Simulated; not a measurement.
## What a change does: single-point calculation on CdTe

System: CdTe (8 atoms in the cell).
Method of run 1: DFT LDA, scalar-relativistic, plane waves, PAW, PAW set soft_1, no spin polarisation.

The structure derives from a Materials Project entry. Text and figures count atoms from 1; the logs count them from 0 in places.

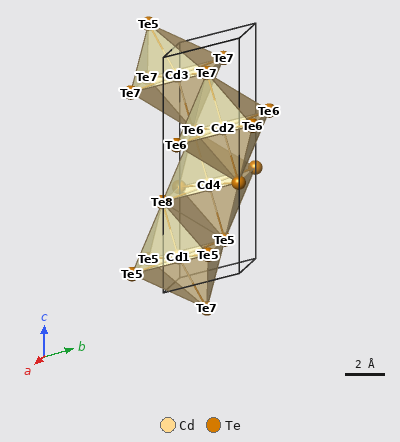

Fig. 1: The structure (polyhedral view of the cell of the calculation, seen slightly off an axis; polyhedra are completed across the faces of the cell; atoms are numbered from 1 in the order of the input).

### Input file, run 1
```yaml
crystal:
  lattice:
    - [-2.9644682299, 2.9645678648, 0.0]
    - [-2.9644682299, -2.9645678648, 0.0]
    - [-2.4703901916, -2.4704732207, 11.877545017]
  atoms:
    - { symbol: Cd, position: [0.7496642938, 0.1461690395, 0.125] }
    - { symbol: Cd, position: [0.7496642938, -0.2704976271, 0.625] }
    - { symbol: Cd, position: [0.2503357062, 0.0204976271, 0.875] }
    - { symbol: Cd, position: [0.2503357062, 0.4371642938, 0.375] }
    - { symbol: Te, position: [0.2497631977, 0.6460701356, 0.125] }
    - { symbol: Te, position: [0.2497631977, 0.229403469, 0.625] }
    - { symbol: Te, position: [0.7502368023, -0.479403469, 0.875] }
    - { symbol: Te, position: [0.7502368023, -0.0627368023, 0.375] }
basis:
  ecutwfc: 420
kpoints:
  mp_grid: { grid: [9, 9, 4] }
hamiltonian:
  xc: lda
  pseudopotentials: { kind: paw, paw: { folder: soft_1 } }
scf:
  occupations: { method: gaussian, width: 0.15 }
output:
  forces: true
  stress: true
  eigenvalues: true
```

Command:
```bash
dft run input.yaml --threads 4 --pin off --max-ram 8192MiB --backend cpu --events-out ev --progress --plain --runs-dir out
```

Hardware: 4 threads of AMD EPYC (Zen 5), 24 GiB of memory available, shared host.

### Output, shortened to warnings, some set-up lines, iterations and results (run 1)
```
Warning: [file] the record states the generating functional pbe (its physics header spells it `PBE`), which answers neither for hamiltonian.xc's functional nor for the lda family's — results may be inconsistent (PPs are generated against a specific XC)
Warning: [file] the record states the generating functional pbe (its physics header spells it `PBE`), which answers neither for hamiltonian.xc's functional nor for the lda family's — results may be inconsistent (PPs are generated against a specific XC)
Basis set: ecut = 420 eV, 4027 PW (Γ)
Symmetry: 2 space group operations
k-points: 163 of 324
Initial density: superposition of atomic densities (chi_scale 0.1, normalization cell, long waves kept (reshape's long-wave potential 0.00 eV rms))
[...]
SCF iter   1: F=—  HF=-59782.963854 eV  |F-HF|=—  |Δ(HF+E_count)|=         —  Δρ=1.86e-2  dr2=5.14e-1  ethr=3.10e-3  ⟨swp⟩=7.8  Hψ=56636  notcnv=0  defer=206
SCF iter   2: F=—  HF=-59782.815204 eV  |F-HF|=—  |Δ(HF+E_count)|=   1.49e-1  Δρ=9.22e-3  dr2=1.38e-1  ethr=3.57e-4  ⟨swp⟩=2.0  Hψ=26466  notcnv=0  defer=1326
SCF iter   3: F=—  HF=-59782.800208 eV  |F-HF|=—  |Δ(HF+E_count)|=   1.50e-2  Δρ=3.32e-3  dr2=2.07e-2  ethr=9.57e-5  ⟨swp⟩=2.0  Hψ=21828  notcnv=0  defer=1326
SCF iter   4: F=—  HF=-59782.797066 eV  |F-HF|=—  |Δ(HF+E_count)|=   3.14e-3  Δρ=6.42e-4  dr2=1.84e-3  ethr=1.44e-5  ⟨swp⟩=2.1  Hψ=23533  notcnv=0  defer=1326
SCF iter   5: F=—  HF=-59782.796842 eV  |F-HF|=—  |Δ(HF+E_count)|=   2.24e-4  Δρ=2.29e-4  dr2=3.36e-4  ethr=1.28e-6  ⟨swp⟩=2.2  Hψ=19350  notcnv=0  defer=1326
SCF iter   6: F=—  HF=-59782.796831 eV  |F-HF|=—  |Δ(HF+E_count)|=   1.11e-5  Δρ=5.87e-5  dr2=8.19e-5  ethr=2.33e-7  ⟨swp⟩=2.0  Hψ=14744  notcnv=0  defer=1326
SCF iter   7: F=—  HF=-59782.796760 eV  |F-HF|=—  |Δ(HF+E_count)|=   7.01e-5  Δρ=2.46e-5  dr2=8.51e-6  ethr=5.69e-8  ⟨swp⟩=1.7  Hψ=13430  notcnv=0  defer=1347
SCF iter   8: F=—  HF=-59782.796760 eV  |F-HF|=—  |Δ(HF+E_count)|=   7.07e-7  Δρ=8.67e-6  dr2=2.61e-7  ethr=5.91e-9  ⟨swp⟩=2.0  Hψ=14208  notcnv=0  defer=1350
SCF iter   9: F=-59782.796760 eV  HF=-59782.796760 eV  |F-HF|=4.08e-8  |Δ(HF+E_count)|=   5.92e-8  Δρ=4.41e-6  dr2=5.27e-8  ethr=6.94e-11  ⟨swp⟩=12.8  Hψ=74380  notcnv=0
SCF 1 converged in 9 iterations: F = -59782.796760 eV  dr2 = 5.27e-8
SCF converged after 9 iterations
Free energy (F): -59782.796760 eV
Harris-Foulkes:  -59782.796760 eV  (|F-HF|=4.08e-8)
Internal energy: -59782.757055 eV  (E = F + TS)
E sigma→0 (E₀):  -59782.776908 eV
Entropy (-TS):   -0.039704 eV (-4.963 meV/atom)
Fermi energy:    11.194715 eV
--- Per-component energies (eV) ---
  E_band       = -2667.250659
  E_kinetic    = 2463.593096
  E_local      = -19114.365319  (includes V_loc(G=0)·N_el)
  E_nonlocal   = 795.326383
  E_hartree    = 9109.657136
  E_xc         = -1113.597750
  E_vxc        = -1198.633856  (∫ρ·V_xc dr)
  E_paw        = -33930.190734  (= ΣΔE_a)
  E_vpaw       = -3832.488798  (= ΣTr[D̂ρ^β])
  E_aug_tail   = 0.001507  (compensation charges beyond the density's cutoff)
  E_ewald      = -17998.962219
  E_core_change = 5.780846  (= ΣΔE_core)
  E_smearing   = -0.039704  (= −TS)
  E_closure    = -0.000000  (closes the sum)
  Σ components = -59782.796760   (vs F -59782.796760, Δ=0.00e0)
--- Forces (eV/Å), atoms counted from 1 ---
  atom   1  Cd     0.01396885     0.01492802    -0.01718604
  atom   2  Cd     0.00605723     0.00706597     0.02895155
  atom   3  Cd    -0.01396885    -0.01492802     0.01718604
  atom   4  Cd    -0.00605723    -0.00706597    -0.02895155
  atom   5  Te    -0.19457834    -0.19422932     0.03142480
  atom   6  Te     0.03212062     0.03254273    -0.02382904
  atom   7  Te     0.19457834     0.19422932    -0.03142480
  atom   8  Te    -0.03212062    -0.03254273     0.02382904
  max |Σ_I F_I| component: 1.39e-17 eV/Å
--- Stress (GPa, compression-positive) ---
       -0.053325      -0.072095      -0.755910
       -0.072095      -0.058415      -0.756600
       -0.755910      -0.756600      -0.257642
  P = ⅓ Tr σ = -0.1231 GPa (-1.231 kbar)
```

The input of run 2 differs as follows (lines with − go, lines with + come):
```diff
-    - [-2.4703901916, -2.4704732207, 11.877545017]
+    - [-2.2233511724, -2.2234258986, 11.877545017]
-    - { symbol: Cd, position: [0.7496642938, 0.1461690395, 0.125] }
-    - { symbol: Cd, position: [0.7496642938, -0.2704976271, 0.625] }
-    - { symbol: Cd, position: [0.2503357062, 0.0204976271, 0.875] }
-    - { symbol: Cd, position: [0.2503357062, 0.4371642938, 0.375] }
-    - { symbol: Te, position: [0.2497631977, 0.6460701356, 0.125] }
-    - { symbol: Te, position: [0.2497631977, 0.229403469, 0.625] }
-    - { symbol: Te, position: [0.7502368023, -0.479403469, 0.875] }
-    - { symbol: Te, position: [0.7502368023, -0.0627368023, 0.375] }
+    - { symbol: Cd, position: [0.7496642938, 0.1565857062, 0.125] }
+    - { symbol: Cd, position: [0.7496642938, -0.2184142938, 0.625] }
+    - { symbol: Cd, position: [0.2503357062, 0.0934142938, 0.875] }
+    - { symbol: Cd, position: [0.2503357062, 0.4684142938, 0.375] }
+    - { symbol: Te, position: [0.2497631977, 0.6564868023, 0.125] }
+    - { symbol: Te, position: [0.2497631977, 0.2814868023, 0.625] }
+    - { symbol: Te, position: [0.7502368023, -0.4064868023, 0.875] }
+    - { symbol: Te, position: [0.7502368023, -0.0314868023, 0.375] }
```

Predict how the results change.

With the same functional and potentials, run 2 lies 17.0 meV per atom higher. The largest force goes from 0.277 to 0.399 eV/Å. The number of SCF iterations is the same. The plane waves at Γ go from 4027 to 4045.

### Output, shortened to warnings, some set-up lines, iterations and results (run 2)
```
Warning: [file] the record states the generating functional pbe (its physics header spells it `PBE`), which answers neither for hamiltonian.xc's functional nor for the lda family's — results may be inconsistent (PPs are generated against a specific XC)
Warning: [file] the record states the generating functional pbe (its physics header spells it `PBE`), which answers neither for hamiltonian.xc's functional nor for the lda family's — results may be inconsistent (PPs are generated against a specific XC)
Basis set: ecut = 420 eV, 4045 PW (Γ)
Symmetry: 2 space group operations
k-points: 163 of 324
Initial density: superposition of atomic densities (chi_scale 0.1, normalization cell, long waves kept (reshape's long-wave potential 0.00 eV rms))
[...]
SCF iter   1: F=—  HF=-59782.841222 eV  |F-HF|=—  |Δ(HF+E_count)|=         —  Δρ=1.88e-2  dr2=5.74e-1  ethr=3.10e-3  ⟨swp⟩=7.5  Hψ=56218  notcnv=0  defer=239
SCF iter   2: F=—  HF=-59782.684066 eV  |F-HF|=—  |Δ(HF+E_count)|=   1.57e-1  Δρ=9.27e-3  dr2=1.66e-1  ethr=3.99e-4  ⟨swp⟩=2.0  Hψ=26508  notcnv=0  defer=1385
SCF iter   3: F=—  HF=-59782.665214 eV  |F-HF|=—  |Δ(HF+E_count)|=   1.89e-2  Δρ=3.31e-3  dr2=2.89e-2  ethr=1.15e-4  ⟨swp⟩=2.0  Hψ=21745  notcnv=0  defer=1385
SCF iter   4: F=—  HF=-59782.661214 eV  |F-HF|=—  |Δ(HF+E_count)|=   4.00e-3  Δρ=6.52e-4  dr2=3.60e-3  ethr=2.01e-5  ⟨swp⟩=1.3  Hψ=12861  notcnv=0  defer=1385
SCF iter   5: F=—  HF=-59782.660910 eV  |F-HF|=—  |Δ(HF+E_count)|=   3.03e-4  Δρ=2.76e-4  dr2=8.64e-4  ethr=2.50e-6  ⟨swp⟩=2.1  Hψ=17484  notcnv=0  defer=1385
SCF iter   6: F=—  HF=-59782.660843 eV  |F-HF|=—  |Δ(HF+E_count)|=   6.73e-5  Δρ=9.43e-5  dr2=1.93e-4  ethr=6.00e-7  ⟨swp⟩=2.0  Hψ=13800  notcnv=0  defer=1385
SCF iter   7: F=—  HF=-59782.660804 eV  |F-HF|=—  |Δ(HF+E_count)|=   3.92e-5  Δρ=3.65e-5  dr2=8.10e-6  ethr=1.34e-7  ⟨swp⟩=2.0  Hψ=13814  notcnv=0  defer=1385
SCF iter   8: F=—  HF=-59782.660762 eV  |F-HF|=—  |Δ(HF+E_count)|=   4.20e-5  Δρ=1.18e-5  dr2=4.64e-7  ethr=5.62e-9  ⟨swp⟩=2.1  Hψ=22191  notcnv=0  defer=1435
SCF iter   9: F=-59782.660762 eV  HF=-59782.660762 eV  |F-HF|=7.63e-8  |Δ(HF+E_count)|=   1.75e-9  Δρ=6.61e-6  dr2=9.78e-8  ethr=6.94e-11  ⟨swp⟩=13.0  Hψ=75673  notcnv=0
SCF 1 converged in 9 iterations: F = -59782.660762 eV  dr2 = 9.78e-8
SCF converged after 9 iterations
Free energy (F): -59782.660762 eV
Harris-Foulkes:  -59782.660762 eV  (|F-HF|=7.63e-8)
Internal energy: -59782.618573 eV  (E = F + TS)
E sigma→0 (E₀):  -59782.639667 eV
Entropy (-TS):   -0.042188 eV (-5.274 meV/atom)
Fermi energy:    11.214471 eV
--- Per-component energies (eV) ---
  E_band       = -2666.351595
  E_kinetic    = 2463.473278
  E_local      = -19091.975380  (includes V_loc(G=0)·N_el)
  E_nonlocal   = 794.997729
  E_hartree    = 9098.763047
  E_xc         = -1113.569702
  E_vxc        = -1198.579469  (∫ρ·V_xc dr)
  E_paw        = -33929.775058  (= ΣΔE_a)
  E_vpaw       = -3831.799380  (= ΣTr[D̂ρ^β])
  E_aug_tail   = 0.001487  (compensation charges beyond the density's cutoff)
  E_ewald      = -18010.314822
  E_core_change = 5.780846  (= ΣΔE_core)
  E_smearing   = -0.042188  (= −TS)
  E_closure    = -0.000000  (closes the sum)
  Σ components = -59782.660762   (vs F -59782.660762, Δ=0.00e0)
--- Forces (eV/Å), atoms counted from 1 ---
  atom   1  Cd     0.01285677     0.01383095     0.00799575
  atom   2  Cd     0.00663282     0.00770890     0.05678885
  atom   3  Cd    -0.01285677    -0.01383095    -0.00799575
  atom   4  Cd    -0.00663282    -0.00770890    -0.05678885
  atom   5  Te    -0.27165783    -0.27152277     0.10692882
  atom   6  Te     0.03797439     0.03846717    -0.06842389
  atom   7  Te     0.27165783     0.27152277    -0.10692882
  atom   8  Te    -0.03797439    -0.03846717     0.06842389
  max |Σ_I F_I| component: 6.94e-18 eV/Å
--- Stress (GPa, compression-positive) ---
       -0.160180      -0.127096      -0.978168
       -0.127096      -0.165729      -0.980030
       -0.978168      -0.980030      -0.254298
  P = ⅓ Tr σ = -0.1934 GPa (-1.934 kbar)
```

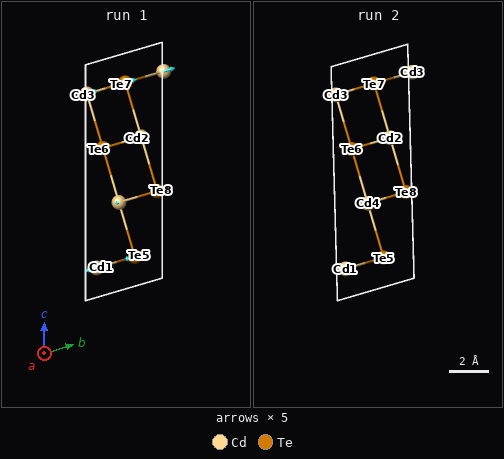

Fig. 2: The two input geometries at one scale (ball-and-stick view of the cell of the calculation, along the a axis). The teal arrows on the first give the shifts of the atoms relative to the cell, with their mean removed, magnified 5 times. The largest moves relative to the cell, 0.13 Å, are those of Cd1, Cd3, Te5 and Te7. Largest moves by element: Cd 0.13 Å, Te 0.13 Å. (The mean shift of all atoms is removed.) The drawn cell changes at constant volume: a = b stay at 4.192 Å, c 12.381 → 12.287 Å (−0.8 %), α 73.6° → 75.2°. Among the contacts that change: Cd1–Te7 3.050 → 3.148 Å.

### The two runs side by side

```tsv
quantity	run 1	run 2
outcome	converged	converged
free energy per atom (eV)	−7472.8496	−7472.8326
energy per atom, smearing taken to zero (eV)	−7472.8471	−7472.8300
gap on the mesh (eV)	0.00	0.00
pressure (GPa)	−0.12	−0.19
largest force (eV/Å)	0.277	0.399
SCF iterations	9	9
irreducible k-points	163	163
plane waves at Γ	4027	4045
wall time (shared host)	11 s	12 s
```

For both runs: Warnings: the PAW datasets were made with another functional.
